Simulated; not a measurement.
# Bands of MoSeS along high-symmetry lines

MoSeS (space group P3̄m1, No. 164); a = 3.253 Å and c = 13.617 Å. These bands were computed with LDA (a plane-wave cutoff of 420 eV and 12 × 12 × 2 k-points). Dots are the computed points. Zero is the top of the valence band.

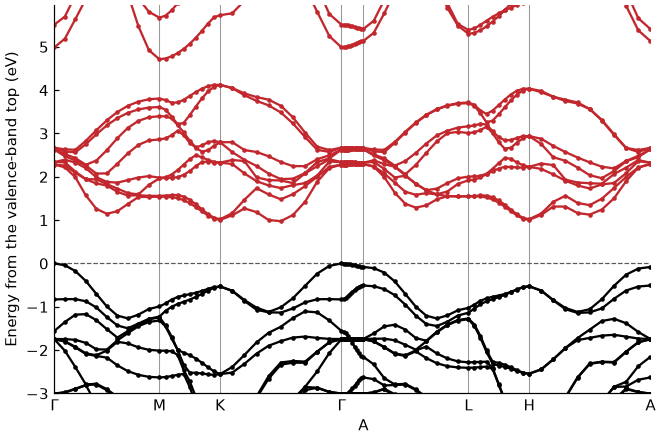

On the lines shown, the highest filled state is at Γ, the lowest empty one between Γ and K (about 50 % of the way from Γ). The gap between them is 0.98 eV and indirect; the smallest vertical gap is 1.53 eV, at H. LDA as a rule gives too small a gap, so the measured one is probably larger. The run leaves out spin–orbit coupling, which splits some of these bands by up to a few tenths of an eV. The structure is taken as given: this run doesn't tell whether it is the form that the compound takes at room conditions.

| point | highest filled (eV) | lowest empty (eV) | difference (eV) |
| --- | --- | --- | --- |
| Γ | 0.00 | 2.28 | 2.28 |
| M | −0.99 | 1.54 | 2.53 |
| K | −0.53 | 1.00 | 1.54 |
| A | −0.08 | 2.30 | 2.38 |
| L | −1.03 | 1.55 | 2.58 |
| H | −0.53 | 1.01 | 1.53 |

Cost of the run (SCF and bands, LDA, MoSeS, 6 atoms, k-mesh 12×12×2, cutoff 420 eV): 13 s of wall time on 4 threads of Arm Neoverse V1, shared host.
